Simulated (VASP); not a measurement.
# Band-edge properties of TlBr, part 4 of 6

Aim: the gap of TlBr, the masses at its band edges and their response to strain. The start is a cell from a database of measured crystal structures.

VASP 6.6.1, plane waves and PAW; the level of theory is named at each step.

So far, least gap on mesh and path (eV): step 3 (bands on a dense mesh, PBE) 1.86; step 5 (bands with spin-orbit coupling, PBE, spin-orbit coupling) 1.35.

## (7) Dielectric tensor, Born charges and zone-centre modes (continued)

Level of this step: PBE; plane waves and PAW (Tl_d, Br) (VASP).

Infrared lines, with heights relative to the strongest:

```tsv
position (cm⁻¹)	lines merged	squared mode dipole, relative
37	3	100
```

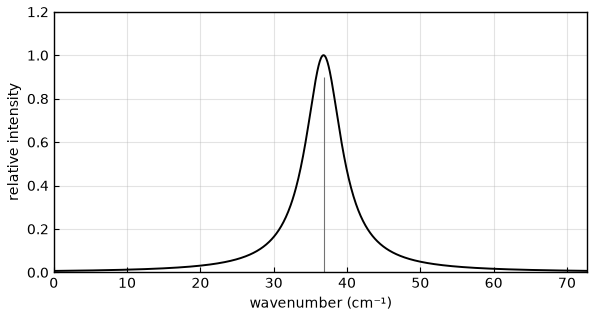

The infrared spectrum, broadened with Lorentzians of width 6 cm⁻¹; bars mark the lines.

Transverse limit, no LO-TO splitting. The modes at Γ (shares of kinetic energy by element, %):

```tsv
mode	frequency (cm⁻¹)	symmetry	IR	Tl %	Br %
1	-0.7	acoustic	2.4e-5	70	30
2	-0.7	acoustic	2.4e-5	70	30
3	-0.7	acoustic	2.4e-5	70	30
4	36.8	T1u	0.077	30	70
5	36.8	T1u	0.077	30	70
6	36.8	T1u	0.077	30	70
```

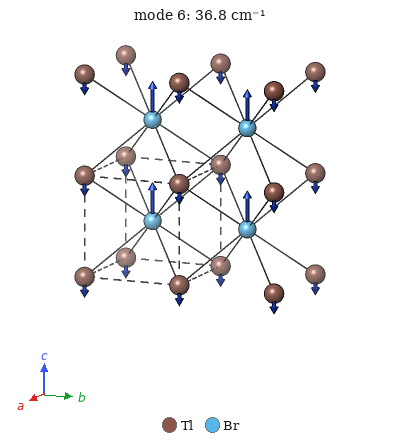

Displacement patterns of mode 6 at Γ; arrows are exaggerated. 1×2×2 cells are drawn. Some periodic images of atoms are drawn too.

## (8) Bands on the mesh of the strain series

The unstrained gap is taken on the mesh of the strained cells, so that mesh errors cancel.

INCAR reads:

```
SYSTEM = TlBr
PREC = Accurate
ENCUT = 400
EDIFF = 1E-06
NELM = 100
ISMEAR = 0
SIGMA = 0.02
LREAL = .FALSE.
ALGO = Normal
GGA = PE
NBANDS = 22
LORBIT = 11
LWAVE = .FALSE.
LCHARG = .FALSE.
KPAR = 4
ISIF = 2
```

POSCAR reads:

```
TlBr
1.0
    3.9800000000      0.0000000000      0.0000000000
    0.0000000000      3.9800000000      0.0000000000
    0.0000000000      0.0000000000      3.9800000000
Tl Br
1 1
Direct
    0.0000000000      0.0000000000      0.0000000000
    0.5000000000      0.5000000000      0.5000000000
```

KPOINTS reads:

```
Automatic mesh
0
Gamma
8 8 8
0 0 0
```

KPOINTS_OPT reads:

```
Line mode
16
Line-mode
Reciprocal
  0.00000000   0.00000000   0.00000000 GAMMA
  0.00000000   0.50000000   0.00000000 X

  0.00000000   0.50000000   0.00000000 X
  0.50000000   0.50000000   0.00000000 M

  0.50000000   0.50000000   0.00000000 M
  0.00000000   0.00000000   0.00000000 GAMMA

  0.00000000   0.00000000   0.00000000 GAMMA
  0.50000000   0.50000000   0.50000000 R

  0.50000000   0.50000000   0.50000000 R
  0.00000000   0.50000000   0.00000000 X

  0.50000000   0.50000000   0.00000000 M
  0.50000000   0.50000000   0.50000000 R
```

Potentials, in the order of the species: Tl_d and Br (PBE family, release 64).

The run is started by

```console
$ mpirun -np 4 vasp_std
```

Log:

```text
[... set-up lines as in an earlier step ...]
 entering main loop
       N       E                     dE             d eps       ncg     rms          rms(c)
DAV:   1     0.880186642012E+02    0.88019E+02   -0.81625E+03  1604   0.640E+02
DAV:   2    -0.233788436954E+01   -0.90357E+02   -0.86429E+02  1868   0.173E+02
DAV:   3    -0.577774637309E+01   -0.34399E+01   -0.34241E+01  1898   0.285E+01
DAV:   4    -0.579878713669E+01   -0.21041E-01   -0.21039E-01  1710   0.270E+00
DAV:   5    -0.579903145929E+01   -0.24432E-03   -0.24432E-03  1900   0.290E-01    0.279E+00
DAV:   6    -0.555694786876E+01    0.24208E+00   -0.28328E-01  1684   0.231E+00    0.163E+00
DAV:   7    -0.553224357047E+01    0.24704E-01   -0.10443E-01  1804   0.118E+00    0.860E-01
DAV:   8    -0.553291943168E+01   -0.67586E-03   -0.16215E-02  1732   0.627E-01    0.194E-01
DAV:   9    -0.553243010155E+01    0.48933E-03   -0.15936E-03  1782   0.175E-01    0.682E-02
DAV:  10    -0.553254513620E+01   -0.11503E-03   -0.24350E-04  1750   0.605E-02    0.189E-02
DAV:  11    -0.553254924891E+01   -0.41127E-05   -0.14472E-05  1840   0.208E-02    0.622E-03
DAV:  12    -0.553254955887E+01   -0.30996E-06   -0.16116E-06  1686   0.492E-03
   1 F= -.55325496E+01 E0= -.55325496E+01  d E =-.633152E-35
 Start KPOINTS_OPT (optional k-point list driver)
k-point batch [1-35\96]
       N       E                     dE             ncg
DAV:   1    -0.122795649783E+03   -0.12765E+05     1652
DAV:   2    -0.325942585885E+04   -0.31366E+04     1846
DAV:   3    -0.337281502202E+04   -0.11339E+03     1846
DAV:   4    -0.337347897900E+04   -0.66396E+00     1796
DAV:   5    -0.337348726860E+04   -0.82896E-02     1900
DAV:   6    -0.337348744212E+04   -0.17352E-03     1808
DAV:   7    -0.337348744630E+04   -0.41774E-05     1826
DAV:   8    -0.337348744647E+04   -0.17256E-06     1276
[...]
k-point batch [71-96\96]
       N       E                     dE             ncg
DAV:   1     0.582253044393E+04   -0.14825E+05     1216
DAV:   2     0.355616532401E+04   -0.22664E+04     1402
DAV:   3     0.348176751583E+04   -0.74398E+02     1434
DAV:   4     0.348134038901E+04   -0.42713E+00     1266
DAV:   5     0.348133472088E+04   -0.56681E-02     1370
DAV:   6     0.348133460100E+04   -0.11988E-03     1338
DAV:   7     0.348133459813E+04   -0.28763E-05     1264
DAV:   8     0.348133459799E+04   -0.13323E-06      924
```

The job ended after 33 s (4 MPI ranks of AMD EPYC 7R43, shared host; peak memory 0.62 GiB; 2.1 min of CPU time).

Parts of OUTCAR (step 8):

```text
   k-points           NKPTS =     35   k-points in BZ     NKDIM =     35   number of bands    NBANDS=     22

   NELECT =      20.0000    total number of electrons

 E-fermi :   2.5512

 k-point     2 :       0.1250    0.0000    0.0000
  band No.  band energies     occupation
    ...
      6      -7.5440      2.00000
      7      -2.4013      2.00000
      8       1.1462      2.00000
      9       1.1462      2.00000
     10       1.1655      2.00000
     11       8.1473      0.00000
     12       9.3933      0.00000
     13       9.3933      0.00000
     14       9.4944      0.00000
     15      10.4814      0.00000
    ...

  Total        0.4523593      0.4523593      0.4523593      0.0000000      0.0000000      0.0000000
  in kB       11.4959507     11.4959507     11.4959507      0.0000000      0.0000000      0.0000000
  external PRESSURE =      11.4959507 kB  Pullay stress =       0.0000000 kB

  FREE ENERGIE OF THE ION-ELECTRON SYSTEM (eV)
  ---------------------------------------------------
  free  energy   TOTEN  =        -5.5325495589 eV

  energy  without entropy=       -5.5325495589  energy(sigma->0) =       -5.53254956

[... 10 parts as in an earlier step ...]

[... 7 further parts left out ...]
```

Numbers from this step:

```
SCF cycles                        : 12
bands                             : 22
irreducible k-points              : 35
free energy (TOTEN)               : -5.533 eV
Fermi energy                      : 2.551 eV
pressure                          : 1.150 GPa
least gap on mesh and path        : 1.861 eV
least direct gap on mesh and path : 1.861 eV
```

The electronic bands at the labelled points (eV, zero at the valence-band top; v1 is the highest filled band, c1 the lowest empty one):

```tsv
point	v4	v3	v2	v1	c1	c2	c3	c4
Γ	-4.65	-1.30	-1.30	-1.30	7.02	7.02	7.23	7.23
X	-5.54	-0.80	-0.80	0.00	1.86	5.77	5.77	8.01
M	-3.75	-2.93	-2.93	-0.72	4.87	4.87	7.39	7.70
Γ	-4.65	-1.30	-1.30	-1.30	7.02	7.02	7.23	7.23
R	-2.75	-1.92	-1.92	-1.92	2.15	2.15	2.15	12.82
X	-5.54	-0.80	-0.80	0.00	1.86	5.77	5.77	8.01
jump to M	-3.75	-2.93	-2.93	-0.72	4.87	4.87	7.39	7.70
R	-2.75	-1.92	-1.92	-1.92	2.15	2.15	2.15	12.82
```

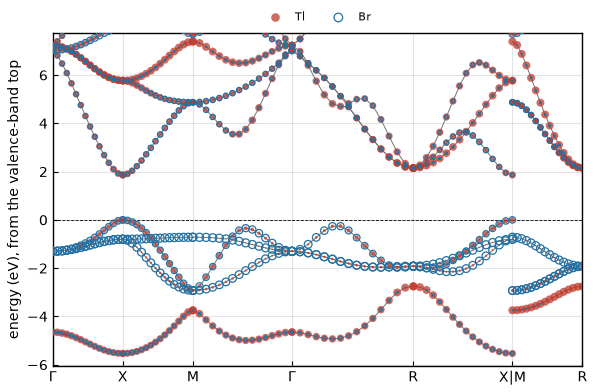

Electronic bands along the path; dots are coloured as in the legend, and their area grows with the weight.

The path shows a direct gap of 1.86 eV (valence top at X, conduction bottom at X).

## (9) Strained cell, atoms relaxed, strain hydrostatic -0.5 %

Strain can move atoms inside the cell where symmetry leaves them free, so a relaxation comes before the gap is read.

INCAR: that of step 8 with these lines changed.

```diff
@@ -10,3 +10,3 @@
 GGA = PE
-NBANDS = 22
+NBANDS = 16
 LORBIT = 11
@@ -15,2 +15,5 @@
 KPAR = 4
+IBRION = 2
+NSW = 30
 ISIF = 2
+EDIFFG = -0.003
```

POSCAR reads:

```
TlBr
1.0
    3.9601000000      0.0000000000      0.0000000000
    0.0000000000      3.9601000000      0.0000000000
    0.0000000000      0.0000000000      3.9601000000
Tl Br
1 1
Direct
    0.0000000000      0.0000000000      0.0000000000
    0.5000000000      0.5000000000      0.5000000000
```

KPOINTS is that of step 8.

The run is started by

```console
$ mpirun -np 4 vasp_std
```

Log:

```text
[... set-up lines as in an earlier step ...]
 entering main loop
       N       E                     dE             d eps       ncg     rms          rms(c)
DAV:   1     0.817102821571E+02    0.81710E+02   -0.85946E+03  1160   0.878E+02
DAV:   2    -0.301665073104E+01   -0.84727E+02   -0.82514E+02  1432   0.203E+02
DAV:   3    -0.576802622203E+01   -0.27514E+01   -0.27481E+01  1312   0.330E+01
DAV:   4    -0.578090368448E+01   -0.12877E-01   -0.12877E-01  1464   0.280E+00
DAV:   5    -0.578104120518E+01   -0.13752E-03   -0.13752E-03  1344   0.271E-01    0.287E+00
DAV:   6    -0.554749116473E+01    0.23355E+00   -0.37343E-01  1200   0.315E+00    0.168E+00
DAV:   7    -0.552359849049E+01    0.23893E-01   -0.11928E-01  1232   0.157E+00    0.883E-01
DAV:   8    -0.552430970764E+01   -0.71122E-03   -0.15875E-02  1304   0.844E-01    0.167E-01
DAV:   9    -0.552404536906E+01    0.26434E-03   -0.12004E-03  1304   0.198E-01    0.703E-02
DAV:  10    -0.552416398143E+01   -0.11861E-03   -0.26128E-04  1264   0.869E-02    0.195E-02
DAV:  11    -0.552416427620E+01   -0.29477E-06   -0.28321E-05  1336   0.370E-02    0.659E-03
DAV:  12    -0.552416456977E+01   -0.29357E-06   -0.31294E-06  1248   0.889E-03
   1 F= -.55241646E+01 E0= -.55241646E+01  d E =-.552416E+01
 curvature:   0.00 expect dE= 0.000E+00 dE for cont linesearch  0.000E+00
 trial: gam= 0.00000 g(F)=  0.000E+00 g(S)=  0.000E+00 ort = 0.000E+00 (trialstep = 0.100E+01)
 search vector abs. value=  0.100E-09
 reached required accuracy - stopping structural energy minimisation
```

Elapsed: 9.4 s, on 4 MPI ranks; peak memory 0.54 GiB.

OUTCAR, selected parts (step 9):

```text
   ENCUT  =  400.0 eV  29.40 Ry    5.42 a.u.   6.46  6.46  6.46*2*pi/ulx,y,z

   NELECT =      20.0000    total number of electrons

 E-fermi :   2.6991

 k-point     1 :       0.0000    0.0000    0.0000
  band No.  band energies     occupation
    ...
      6      -7.4048      2.00000
      7      -2.1396      2.00000
      8       1.1767      2.00000
      9       1.1767      2.00000
     10       1.1767      2.00000
     11       9.5183      0.00000
     12       9.5183      0.00000
     13       9.8273      0.00000
     14       9.8273      0.00000
     15       9.8273      0.00000
    ...

  Total        0.6011406      0.6011406      0.6011406     -0.0000000     -0.0000000      0.0000000
  in kB       15.5084430     15.5084430     15.5084430     -0.0000000     -0.0000000      0.0000000
  external PRESSURE =      15.5084430 kB  Pullay stress =       0.0000000 kB

 POSITION                                       TOTAL-FORCE (eV/Angst)
 -----------------------------------------------------------------------------------
      0.00000      0.00000      0.00000         0.000000      0.000000      0.000000
      1.98005      1.98005      1.98005         0.000000      0.000000      0.000000
 -----------------------------------------------------------------------------------
    total drift:                                0.000000      0.000000      0.000000

  FREE ENERGIE OF THE ION-ELECTRON SYSTEM (eV)
  ---------------------------------------------------
  free  energy   TOTEN  =        -5.5241645698 eV

  energy  without entropy=       -5.5241645698  energy(sigma->0) =       -5.52416457

[... 5 parts as in an earlier step ...]

[... 12 further parts left out ...]
```

The forces vanish from the start, and no atom moves.

This step gave:

```yaml
bands: 16
free_energy_toten: -5.524 eV
fermi_energy: 2.699 eV
pressure: 1.551 GPa
gap_on_the_k_mesh: 1.820 eV
least_direct_gap_on_the_k_mesh: 1.820 eV
```

## (10) Bands of the strained cell, strain hydrostatic -0.5 %

The gap is read at the strained, relaxed geometry.

INCAR: that of step 9 with these lines changed.

```diff
@@ -10,3 +10,3 @@
 GGA = PE
-NBANDS = 16
+NBANDS = 22
 LORBIT = 11
@@ -15,5 +15,2 @@
 KPAR = 4
-IBRION = 2
-NSW = 30
 ISIF = 2
-EDIFFG = -0.003
```

POSCAR is that of step 9.

KPOINTS is that of step 9.

KPOINTS_OPT is that of step 8.

The run is started by

```console
$ mpirun -np 4 vasp_std
```

Log:

```text
[... set-up lines as in an earlier step ...]
 entering main loop
       N       E                     dE             d eps       ncg     rms          rms(c)
DAV:   1     0.864879291302E+02    0.86488E+02   -0.83215E+03  1620   0.639E+02
DAV:   2    -0.254754973002E+01   -0.89035E+02   -0.85637E+02  1872   0.174E+02
DAV:   3    -0.576226725015E+01   -0.32147E+01   -0.32003E+01  1914   0.278E+01
DAV:   4    -0.578082129276E+01   -0.18554E-01   -0.18553E-01  1682   0.257E+00
DAV:   5    -0.578103952849E+01   -0.21824E-03   -0.21823E-03  1920   0.273E-01    0.287E+00
DAV:   6    -0.554739481928E+01    0.23364E+00   -0.27403E-01  1648   0.229E+00    0.169E+00
DAV:   7    -0.552383590753E+01    0.23559E-01   -0.10116E-01  1798   0.117E+00    0.872E-01
DAV:   8    -0.552450088844E+01   -0.66498E-03   -0.15368E-02  1732   0.616E-01    0.189E-01
DAV:   9    -0.552405318095E+01    0.44771E-03   -0.14827E-03  1746   0.173E-01    0.641E-02
DAV:  10    -0.552415978541E+01   -0.10660E-03   -0.22289E-04  1768   0.585E-02    0.169E-02
DAV:  11    -0.552416439518E+01   -0.46098E-05   -0.14513E-05  1852   0.210E-02    0.597E-03
DAV:  12    -0.552416459723E+01   -0.20204E-06   -0.18514E-06  1670   0.524E-03
   1 F= -.55241646E+01 E0= -.55241646E+01  d E =-.632269E-34
 Start KPOINTS_OPT (optional k-point list driver)
k-point batch [1-35\96]
       N       E                     dE             ncg
DAV:   1    -0.312034149707E+02   -0.13087E+05     1652
DAV:   2    -0.317755515281E+04   -0.31464E+04     1820
DAV:   3    -0.328983522441E+04   -0.11228E+03     1860
DAV:   4    -0.329048923451E+04   -0.65401E+00     1712
DAV:   5    -0.329049695627E+04   -0.77218E-02     2012
DAV:   6    -0.329049710725E+04   -0.15098E-03     1716
DAV:   7    -0.329049711100E+04   -0.37431E-05     1888
DAV:   8    -0.329049711114E+04   -0.14157E-06     1204
[...]
k-point batch [71-96\96]
       N       E                     dE             ncg
DAV:   1     0.625445002585E+04   -0.15141E+05     1200
DAV:   2     0.396175588614E+04   -0.22927E+04     1364
DAV:   3     0.388841542509E+04   -0.73340E+02     1438
DAV:   4     0.388800528618E+04   -0.41014E+00     1262
DAV:   5     0.388799995621E+04   -0.53300E-02     1378
DAV:   6     0.388799984721E+04   -0.10900E-03     1316
DAV:   7     0.388799984461E+04   -0.25996E-05     1234
DAV:   8     0.388799984447E+04   -0.14364E-06      956
```

Run time: 30 s. Hardware: 4 MPI ranks; peak memory 0.6 GiB; 1.9 min of CPU time.

Parts of OUTCAR (step 10):

```text
   NELECT =      20.0000    total number of electrons

 E-fermi :   2.7137

 k-point     2 :       0.1250    0.0000    0.0000
  band No.  band energies     occupation
    ...
      6      -7.4039      2.00000
      7      -2.2848      2.00000
      8       1.2453      2.00000
      9       1.2453      2.00000
     10       1.2700      2.00000
     11       8.3272      0.00000
     12       9.5988      0.00000
     13       9.5988      0.00000
     14       9.6145      0.00000
     15      10.6368      0.00000
    ...

  Total        0.6017234      0.6017234      0.6017234     -0.0000000     -0.0000000      0.0000000
  in kB       15.5234779     15.5234779     15.5234779     -0.0000000     -0.0000000      0.0000000
  external PRESSURE =      15.5234779 kB  Pullay stress =       0.0000000 kB

 POSITION                                       TOTAL-FORCE (eV/Angst)
 -----------------------------------------------------------------------------------
      0.00000      0.00000      0.00000         0.000000      0.000000      0.000000
      1.98005      1.98005      1.98005         0.000000      0.000000      0.000000
 -----------------------------------------------------------------------------------
    total drift:                               -0.000000      0.000000      0.000000

  FREE ENERGIE OF THE ION-ELECTRON SYSTEM (eV)
  ---------------------------------------------------
  free  energy   TOTEN  =        -5.5241645972 eV

  energy  without entropy=       -5.5241645972  energy(sigma->0) =       -5.52416460

[... 11 parts as in an earlier step ...]

[... 6 further parts left out ...]
```

This step gave:

```
bands                             : 22
Fermi energy                      : 2.714 eV
pressure                          : 1.552 GPa
least gap on mesh and path        : 1.820 eV
least direct gap on mesh and path : 1.820 eV
```

Electronic bands along the path, in eV, zero at the valence-band top; v1 is the highest filled band, c1 the lowest empty one:

```tsv
point	v4	v3	v2	v1	c1	c2	c3	c4
Γ	-4.69	-1.37	-1.37	-1.37	6.97	6.97	7.28	7.28
X	-5.63	-0.85	-0.85	0.00	1.82	5.76	5.76	7.95
M	-3.78	-3.04	-3.04	-0.77	4.89	4.89	7.43	7.69
Γ	-4.69	-1.37	-1.37	-1.37	6.97	6.97	7.28	7.28
R	-2.75	-2.00	-2.00	-2.00	2.08	2.08	2.08	12.91
X	-5.63	-0.85	-0.85	0.00	1.82	5.76	5.76	7.95
jump to M	-3.78	-3.04	-3.04	-0.77	4.89	4.89	7.43	7.69
R	-2.75	-2.00	-2.00	-2.00	2.08	2.08	2.08	12.91
```

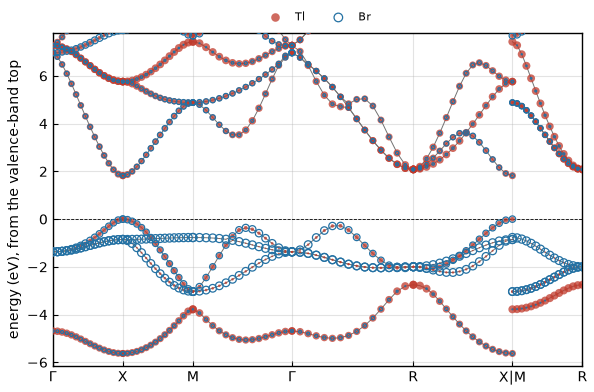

Electronic bands along the path; dots are coloured as in the legend, and their area grows with the weight.

Between step 8 and this run (strain hydrostatic -0.5 %) the value for the least gap on mesh and path moves from 1.86 eV to 1.82 eV.

## (11) Strained cell, atoms relaxed, strain hydrostatic 0.5 %

INCAR: that of step 10 with these lines changed.

```diff
@@ -10,3 +10,3 @@
 GGA = PE
-NBANDS = 22
+NBANDS = 16
 LORBIT = 11
@@ -15,2 +15,5 @@
 KPAR = 4
+IBRION = 2
+NSW = 30
 ISIF = 2
+EDIFFG = -0.003
```

POSCAR reads:

```
TlBr
1.0
    3.9999000000      0.0000000000      0.0000000000
    0.0000000000      3.9999000000      0.0000000000
    0.0000000000      0.0000000000      3.9999000000
Tl Br
1 1
Direct
    0.0000000000      0.0000000000      0.0000000000
    0.5000000000      0.5000000000      0.5000000000
```

KPOINTS is that of step 10.

The run is started by

```console
$ mpirun -np 4 vasp_std
```

Log:

```text
[... set-up lines as in an earlier step ...]
 entering main loop
       N       E                     dE             d eps       ncg     rms          rms(c)
DAV:   1     0.835030532548E+02    0.83503E+02   -0.86561E+03  1160   0.873E+02
DAV:   2    -0.289534147637E+01   -0.86398E+02   -0.83878E+02  1416   0.205E+02
DAV:   3    -0.580071689410E+01   -0.29054E+01   -0.29024E+01  1304   0.339E+01
DAV:   4    -0.581501388922E+01   -0.14297E-01   -0.14297E-01  1472   0.293E+00
[...]
DAV:  10    -0.553876943192E+01   -0.13674E-03   -0.30702E-04  1256   0.919E-02    0.233E-02
DAV:  11    -0.553876826695E+01    0.11650E-05   -0.30198E-05  1288   0.372E-02    0.601E-03
DAV:  12    -0.553876874830E+01   -0.48135E-06   -0.28520E-06  1328   0.864E-03
   1 F= -.55387687E+01 E0= -.55387687E+01  d E =-.553877E+01
[...]
reached required accuracy - stopping structural energy minimisation
```

Elapsed: 11 s, on 4 MPI ranks; peak memory 0.55 GiB.

From OUTCAR (step 11):

```text
  Total        0.3104278      0.3104278      0.3104278      0.0000000     -0.0000000      0.0000000
  in kB        7.7718380      7.7718380      7.7718380      0.0000000     -0.0000000      0.0000000
  external PRESSURE =       7.7718380 kB  Pullay stress =       0.0000000 kB

 POSITION                                       TOTAL-FORCE (eV/Angst)
 -----------------------------------------------------------------------------------
      0.00000      0.00000      0.00000         0.000000      0.000000      0.000000
      1.99995      1.99995      1.99995         0.000000      0.000000      0.000000
 -----------------------------------------------------------------------------------
    total drift:                                0.000000      0.000000      0.000000

  FREE ENERGIE OF THE ION-ELECTRON SYSTEM (eV)
  ---------------------------------------------------
  free  energy   TOTEN  =        -5.5387687483 eV

  energy  without entropy=       -5.5387687483  energy(sigma->0) =       -5.53876875

[... 2 parts as in an earlier step ...]

[... 2 further parts left out ...]
[key lines of the parts left out:]
E-fermi :   2.3561
```

The forces vanish from the start, and no atom moves.

[end of part 4 of 6]

[Lines on the potential files, build, host, timing and source positions are cut from VASP's logs without a mark.]

[Logs are printed without paths, hosts, clocks, repeated set-up lines and the standing remarks that a program may print on its own settings, such as how far it seeks lower states.]

[Hosts, paths, dates, database ids (printed as entryN), source tags and the programs' standing remarks are cut or masked in the printed files.]

[In band tables of VASP the shares of atoms and orbitals are scaled to a sum of 1 inside the atoms' spheres.]
